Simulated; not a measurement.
## Single-point calculation, with input and output: SrEuNb$_{2}$O$_{6}$ (part 1 of 2)

- system: SrEuNb$_{2}$O$_{6}$ (20 atoms in the cell)
- method: DFT, PBE, plane waves, PAW, Ueff = 6 eV on Eu f, spin-polarised

The structure derives from an entry of the Crystallography Open Database. Figures and captions count atoms from 1; the log counts them from 0 in places.

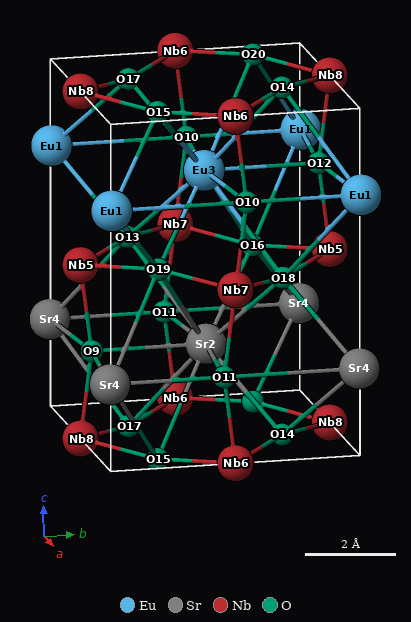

Figure 1. The input geometry (ball-and-stick view of the cell of the calculation, seen slightly off an axis; atoms are numbered from 1 in the order of the input). An atom can appear more than once, as a periodic image.

Input
```yaml
crystal:
  lattice:
    - [-5.7341443802, 0.0024800587, 0.0006935132]
    - [0.0006960448, -0.0009958438, -5.757956079]
    - [0.0035018478, -8.0748196594, -0.0014010193]
  atoms:
    - { symbol: Eu, position: [-0.0001496519, 0.0043739992, 0.7504945776], spin: 7.0 }
    - { symbol: Sr, position: [0.4996080993, 0.5030560706, 0.2505827476] }
    - { symbol: Eu, position: [0.4997544045, 0.4959425561, 0.7505842688], spin: 7.0 }
    - { symbol: Sr, position: [-0.0003600236, 0.9973039256, 0.2505857231] }
    - { symbol: Nb, position: [0.4997586332, 0.9997202622, 0.5004832038] }
    - { symbol: Nb, position: [0.9996883838, 0.5005958789, 1.0006667886] }
    - { symbol: Nb, position: [-0.0002806594, 0.5006189608, 0.5004621902] }
    - { symbol: Nb, position: [0.4997316004, -0.00029549, 0.000689234] }
    - { symbol: O, position: [0.5002003045, 0.0445388375, 0.2505888033] }
    - { symbol: O, position: [1.0001215379, 0.5452540019, 0.7505485726] }
    - { symbol: O, position: [0.9992189249, 0.4557298744, 0.2505973238] }
    - { symbol: O, position: [0.499307422, 0.9550984795, 0.7505723956] }
    - { symbol: O, position: [0.2482776296, 0.2486874645, 0.5230551117] }
    - { symbol: O, position: [0.7476045153, 0.7480351834, 0.0245182112] }
    - { symbol: O, position: [0.7518327994, 0.2480285845, 0.9776758814] }
    - { symbol: O, position: [0.2512167584, 0.7486826363, 0.4762558376] }
    - { symbol: O, position: [0.2517942685, 0.2522504896, 0.9781278896] }
    - { symbol: O, position: [0.7512495477, 0.7516834942, 0.4766232479] }
    - { symbol: O, position: [0.7482327938, 0.2516944856, 0.5234988942] }
    - { symbol: O, position: [0.2476413154, 0.7521928385, 0.0249000692] }
basis:
  ecutwfc: 420
  ecutrho_ratio: 6
kpoints:
  mp_grid: { grid: [4, 4, 4] }
hamiltonian:
  xc: pbe
  hubbard: { sites: [{ species: Eu, l: f, u_eff: 6.0 }] }
scf:
  occupations: { method: gaussian, width: 0.05 }
  lower_state_search: "off"
output:
  forces: true
  eigenvalues: true
  stress: true
magnetization:
  spin_polarized: true
```

Hardware: 8 threads of AMD EPYC (Zen 5), 32 GiB of memory available, shared host.

Run as:
```bash
dft run input.yaml --threads 8 --pin off --max-ram 14336MiB --backend cpu --events-out ev --progress --plain --runs-dir out
```

What the program printed
```
Eu: projections on atomic orbitals take those of the free atom [Kr 4d10] 4f7 5s2 5p6 5d0 6s2, of charge +0.00 (hamiltonian.pseudopotentials.projection_atoms); the dataset's partial waves leave at most 1.0e-3 of an orbital's norm unspanned inside its sphere
Sr: projections on atomic orbitals take those of the free atom [Ar 3d10] 4s2 4p6 5s2, of charge +0.00 (hamiltonian.pseudopotentials.projection_atoms); the dataset's partial waves leave at most 2.8e-6 of an orbital's norm unspanned inside its sphere
Nb: projections on atomic orbitals take those of the free atom [Ar 3d10] 4s2 4p6 4d4 5s1, of charge +0.00 (hamiltonian.pseudopotentials.projection_atoms); the dataset's partial waves leave at most 4.9e-6 of an orbital's norm unspanned inside its sphere
O: projections on atomic orbitals take those of the free atom [He] 2s2 2p4, of charge +0.00 (hamiltonian.pseudopotentials.projection_atoms); the dataset's partial waves leave at most 1.9e-8 of an orbital's norm unspanned inside its sphere
Engine: dft, x86_64-unknown-linux-gnu
Pseudopotentials: kind: paw
Pseudopotential: Eu, paw, valence charge 17, recommended cutoff 420 eV (normal), Eu.paw
Pseudopotential: Sr, paw, valence charge 10, recommended cutoff 420 eV (normal), Sr.paw
Pseudopotential: Nb, paw, valence charge 13, recommended cutoff 420 eV (normal), Nb.paw
Pseudopotential: O, paw, valence charge 6, recommended cutoff 420 eV (normal), O.paw
Functional definition: PBE
  parameter kappa = 0.804
  parameter beta = 0.06672455060314922
  exchange = pbe_x(kappa = kappa, mu = beta*pi^2/3)
  correlation = pbe_c(beta = beta)
Crystal: 20 atoms, lattice volume = 266.606 Å³
Basis set: ecut = 420 eV, 5239 PW (Γ), exchange–correlation on 96×96×144 points (8 copies of the dense FFT grid, shifted against one another)
Bands: 116, of which v1, the nominal top of the filled ones, is band 89 counted from 1 (88 counted from 0)
Symmetry: 1 space group operations
Space group: P1 (ITA 1), of the structure as read, at distance tolerance 6.4e-5 Å
Magnetic group: BNS 1.1 (UNI 1), of the structure as read, at distance tolerance 6.4e-5 Å
k-points: 36 of 64 (time reversal used)
Non-local potential: Eu, projectors of the file, l = 0: 3, l = 1: 2, l = 2: 2, l = 3: 3
Non-local potential: Sr, projectors of the file, l = 0: 3, l = 1: 2, l = 2: 2
Non-local potential: Nb, projectors of the file, l = 0: 3, l = 1: 2, l = 2: 2, l = 3: 1
Non-local potential: O, projectors of the file, l = 0: 2, l = 1: 2, l = 2: 1
PAW form: soft (Blöchl's): semilocal exchange-correlation on the pseudo side does not see the compensation charge
PAW one-centre angular grid: Eu, 590 points (default); XC on 64 Gauss nodes
PAW one-centre angular grid: Sr, 110 points (default); XC on 64 Gauss nodes
PAW one-centre angular grid: Nb, 590 points (default); XC on 64 Gauss nodes
PAW one-centre angular grid: O, 110 points (default); XC on 64 Gauss nodes
Initial density: superposition of atomic densities (chi_scale 0.1, normalization cell, long waves kept (reshape's long-wave potential 0.84 eV rms))
Starting moments: Σ|m| = 14 μB on 2 of 20 sites
Initial wavefunctions: pseudopotential atomic-orbital guess
Functional: x = pbe(κ = 0.804, μ = 0.2195149727645171), c = pbe(β = 0.06672455060314922)
SCF iter   1: F=—  HF=-49668.739931 eV  |F-HF|=—  |Δ(HF+E_count)|=         —  Δρ=1.72e-1 (↑1.72e-1 ↓1.40e-1)  dr2=4.01e1  dr2_m=5.69e1  M=14.090 μB ∫|m|=14.414 μB  β_m=1.00  ethr=3.10e-3  ⟨swp⟩=12.7  Hψ=50192  notcnv=0  defer=106
preconditioner: auto → Kerker (q_TF=auto, 2.551 Å⁻¹)  [metal: Δε(μ)=0.014 eV  Ē_g=12.755 eV  σ=0.050 eV  W_gap=0.16  n_scr=66 (ndim 8)  ℏωp=26.7 eV  f_vac=0.000  D(μ)=12.46/eV (n_scr^D=122)]
spin=Collinear: Kerker preconditioning applied to the charge; magnetization (m = ρ↑ − ρ↓) channel mixes plain (no charge-response kernel on spin).
SCF iter   2: F=—  HF=-49653.604765 eV  |F-HF|=—  |Δ(HF+E_count)|=    1.51e1  Δρ=3.34e-2 (↑3.34e-2 ↓2.57e-2)  dr2=2.44e1  dr2_m=7.81e-1  M=13.984 μB ∫|m|=14.227 μB  β_m=1.00  ethr=3.10e-3  ⟨swp⟩=2.7  Hψ=19678  notcnv=0  defer=1096
SCF iter   3: F=—  HF=-49655.364071 eV  |F-HF|=—  |Δ(HF+E_count)|=    1.76e0  Δρ=1.30e-2 (↑1.30e-2 ↓1.28e-2)  dr2=1.02e1  dr2_m=1.03e-2  M=13.887 μB ∫|m|=14.143 μB  β_m=0.30  ethr=3.10e-3  ⟨swp⟩=3.8  Hψ=20479  notcnv=0  defer=1119
SCF iter   4: F=—  HF=-49659.176518 eV  |F-HF|=—  |Δ(HF+E_count)|=    3.81e0  Δρ=1.16e-2 (↑1.04e-2 ↓1.16e-2)  dr2=1.99e0  dr2_m=9.43e-3  M=13.953 μB ∫|m|=14.201 μB  β_m=1.00  ethr=3.10e-3  ⟨swp⟩=4.4  Hψ=17902  notcnv=0  defer=1073
SCF iter   5: F=—  HF=-49662.939580 eV  |F-HF|=—  |Δ(HF+E_count)|=    3.76e0  Δρ=7.99e-3 (↑7.37e-3 ↓7.99e-3)  dr2=9.96e-1  dr2_m=5.45e-3  M=13.933 μB ∫|m|=14.205 μB  β_m=0.30  ethr=1.12e-3  ⟨swp⟩=3.3  Hψ=12672  notcnv=0  defer=1043
SCF iter   6: F=—  HF=-49664.292265 eV  |F-HF|=—  |Δ(HF+E_count)|=    1.35e0  Δρ=5.59e-3 (↑5.59e-3 ↓3.17e-3)  dr2=1.51e-1  dr2_m=2.60e-2  M=13.937 μB ∫|m|=14.203 μB  β_m=0.30  ethr=5.59e-4  ⟨swp⟩=3.9  Hψ=16397  notcnv=0  defer=1042
Mixer restart at iter 6: flushing history
spin-set hold released at iteration 6 (site moments contracting): the magnetisation degrees of freedom join the quasi-Newton model from the next iteration; the mixer history was flushed
SCF iter   7: F=—  HF=-49665.066851 eV  |F-HF|=—  |Δ(HF+E_count)|=   7.75e-1  Δρ=3.04e-3 (↑3.04e-3 ↓2.88e-3)  dr2=8.85e-2  dr2_m=1.12e-2  M=13.944 μB ∫|m|=14.209 μB  β_m=0.65  ethr=8.47e-5  ⟨swp⟩=2.3  Hψ=12266  notcnv=0  defer=1039
SCF iter   8: F=—  HF=-49665.825099 eV  |F-HF|=—  |Δ(HF+E_count)|=   7.58e-1  Δρ=4.17e-3 (↑4.17e-3 ↓1.05e-3)  dr2=6.57e-2  dr2_m=1.34e-2  M=13.932 μB ∫|m|=14.209 μB  β_m=0.53  ethr=4.97e-5  ⟨swp⟩=2.6  Hψ=15226  notcnv=0  defer=1045
SCF iter   9: F=—  HF=-49665.804327 eV  |F-HF|=—  |Δ(HF+E_count)|=   2.08e-2  Δρ=9.35e-4 (↑9.35e-4 ↓8.79e-4)  dr2=2.92e-2  dr2_m=1.01e-3  M=13.940 μB ∫|m|=14.220 μB  β_m=0.77  ethr=3.69e-5  ⟨swp⟩=2.3  Hψ=14317  notcnv=0  defer=1045
SCF iter  10: F=—  HF=-49665.804029 eV  |F-HF|=—  |Δ(HF+E_count)|=   2.97e-4  Δρ=3.63e-4 (↑3.63e-4 ↓2.96e-4)  dr2=1.01e-2  dr2_m=3.81e-5  M=13.934 μB ∫|m|=14.231 μB  β_m=0.88  ethr=1.64e-5  ⟨swp⟩=2.3  Hψ=11279  notcnv=0  defer=1045
SCF iter  11: F=—  HF=-49665.802180 eV  |F-HF|=—  |Δ(HF+E_count)|=   1.85e-3  Δρ=2.48e-4 (↑2.48e-4 ↓1.89e-4)  dr2=1.68e-3  dr2_m=4.28e-5  M=13.929 μB ∫|m|=14.238 μB  β_m=0.94  ethr=5.69e-6  ⟨swp⟩=2.4  Hψ=10709  notcnv=0  defer=1046
SCF iter  12: F=—  HF=-49665.801910 eV  |F-HF|=—  |Δ(HF+E_count)|=   2.70e-4  Δρ=2.65e-4 (↑2.59e-4 ↓2.65e-4)  dr2=8.14e-4  dr2_m=1.11e-6  M=13.927 μB ∫|m|=14.241 μB  β_m=0.74  ethr=9.47e-7  ⟨swp⟩=2.3  Hψ=11989  notcnv=0  defer=1047
SCF iter  13: F=—  HF=-49665.801793 eV  |F-HF|=—  |Δ(HF+E_count)|=   1.17e-4  Δρ=6.53e-5 (↑6.53e-5 ↓6.43e-5)  dr2=9.93e-5  dr2_m=9.44e-7  M=13.926 μB ∫|m|=14.241 μB  β_m=0.87  ethr=4.57e-7  ⟨swp⟩=2.1  Hψ=11423  notcnv=0  defer=1047
SCF iter  14: F=—  HF=-49665.801782 eV  |F-HF|=—  |Δ(HF+E_count)|=   1.18e-5  Δρ=6.38e-5 (↑5.71e-5 ↓6.38e-5)  dr2=9.03e-5  dr2_m=1.21e-7  M=13.926 μB ∫|m|=14.242 μB  β_m=0.79  ethr=5.58e-8  ⟨swp⟩=2.0  Hψ=10517  notcnv=0  defer=1046
SCF iter  15: F=—  HF=-49665.801782 eV  |F-HF|=—  |Δ(HF+E_count)|=   2.81e-7  Δρ=1.83e-5 (↑1.83e-5 ↓1.78e-5)  dr2=6.25e-6  dr2_m=4.01e-8  M=13.926 μB ∫|m|=14.242 μB  β_m=0.83  ethr=5.07e-8  ⟨swp⟩=1.4  Hψ=7462  notcnv=0  defer=1046
SCF iter  16: F=—  HF=-49665.801783 eV  |F-HF|=—  |Δ(HF+E_count)|=   7.40e-7  Δρ=8.27e-6 (↑8.27e-6 ↓8.20e-6)  dr2=7.65e-7  dr2_m=9.93e-9  M=13.925 μB ∫|m|=14.242 μB  β_m=0.77  ethr=3.51e-9  ⟨swp⟩=2.1  Hψ=10490  notcnv=0  defer=1046
SCF iter  17: F=-49665.801783 eV  HF=-49665.801783 eV  |F-HF|=1.11e-8  |Δ(HF+E_count)|=   3.53e-8  Δρ=3.37e-6 (↑3.37e-6 ↓3.33e-6)  dr2=8.43e-8  dr2_m=8.01e-9  M=13.925 μB ∫|m|=14.242 μB  ethr=5.62e-11  ⟨swp⟩=19.4  Hψ=64536  notcnv=0
SCF 1 converged in 17 iterations: F = -49665.801783 eV  dr2 = 8.43e-8
  greatest PAW one-centre occupation: 1.000 electrons in one spin orbital (limit 2), on the Eu atom at site 0 (counted from 0), in its partial waves of l = 0
```

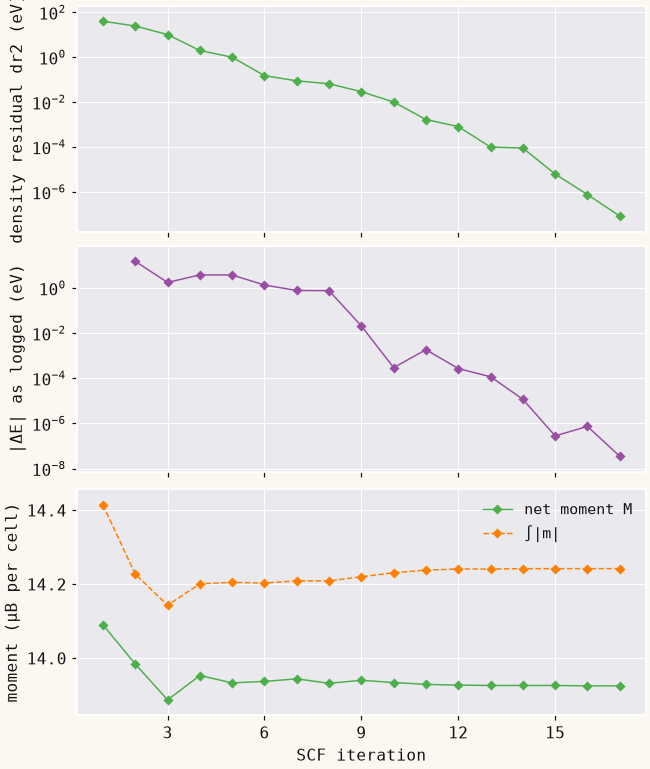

Figure 2. Convergence of the self-consistent field: density residual dr2, size of the energy change and magnetic moment against the SCF iteration. The residual falls at every step. The net moment goes from 14.1 to 13.9 μB per cell.

```
SCF converged after 17 iterations
Magnetization: 13.9250 μB (95.9625 up, 82.0375 down)
Absolute magnetization: 14.2429 μB (∫|ρ↑−ρ↓|, with the PAW one-centre terms)
Spin contamination: 0.1632 ħ² per cell (⟨S²⟩ above its minimum at these occupations)
Per-site moments (μB) at R_I (Å): [(6.806693525759026, 1.0904823420489593), (0.0003810495499650365, 1.0890516190993973), (6.806760540802977, 1.090568131146513), (0.00038084405282208284, 1.088834282187172), (-0.008320158513030142, 0.8391084745050869), (-0.008031293369365707, 0.8392422585959566), (-0.008307227555892038, 0.8391036580855079), (-0.008043629643375553, 0.8392017177744573), (0.00020532494432293848, 0.8391084745050869), (-0.014812105528246048, 0.8397588368564057), (0.00020455224228722315, 0.8391036580855079), (-0.014811048645530149, 0.8396931432780219), (-0.01184801366500091, 0.8422793306585608), (-0.004514560009605189, 0.841080486895652), (-0.011836117352205824, 0.8421436775416499), (-0.004492007692688281, 0.8410728253720092), (-0.01181269237731054, 0.8422825258948556), (-0.004543586880063119, 0.8410491839765493), (-0.01187045238360696, 0.8421224029166713), (-0.00446347356332501, 0.8410554555637558)]
Free energy (F): -49665.801783 eV
Harris-Foulkes:  -49665.801783 eV  (|F-HF|=1.11e-8)
Internal energy: -49665.790327 eV  (E = F + TS)
E sigma→0 (E₀):  -49665.796055 eV
Entropy (-TS):   -0.011456 eV (-0.573 meV/atom)
Fermi energy:    14.045451 eV
--- Per-component energies (eV) ---
  E_band       = -441.501535
  E_kinetic    = 4875.085736
  E_local      = -11872.475623  (includes V_loc(G=0)·N_el)
  E_nonlocal   = 2412.566521
  E_hartree    = 4148.044723
  E_xc         = -2294.042980
  E_vxc        = -2718.750080  (∫ρ·V_xc dr)
  E_hubbard    = 0.212954  (on-site DFT+U / exact-exchange correction)
  E_vhub       = -41.582047  (the Hubbard potential's part of the band-sum identity)
  E_paw        = -32361.462671  (= ΣΔE_a)
  E_vpaw       = -1392.431661  (= ΣTr[D̂ρ^β])
  E_aug_tail   = 0.006428  (compensation charges beyond the density's cutoff)
  E_ewald      = -14573.725415
  E_smearing   = -0.011456  (= −TS)
  E_closure    = -0.000000  (closes the sum)
  Σ components = -49665.801783   (vs F -49665.801783, Δ=0.00e0)
```

Cost: the run behind this (20 atoms in its input) took 22 s on 8 threads of AMD EPYC 9R45 (Zen 5). The machine was shared with other jobs. The program was a development build.
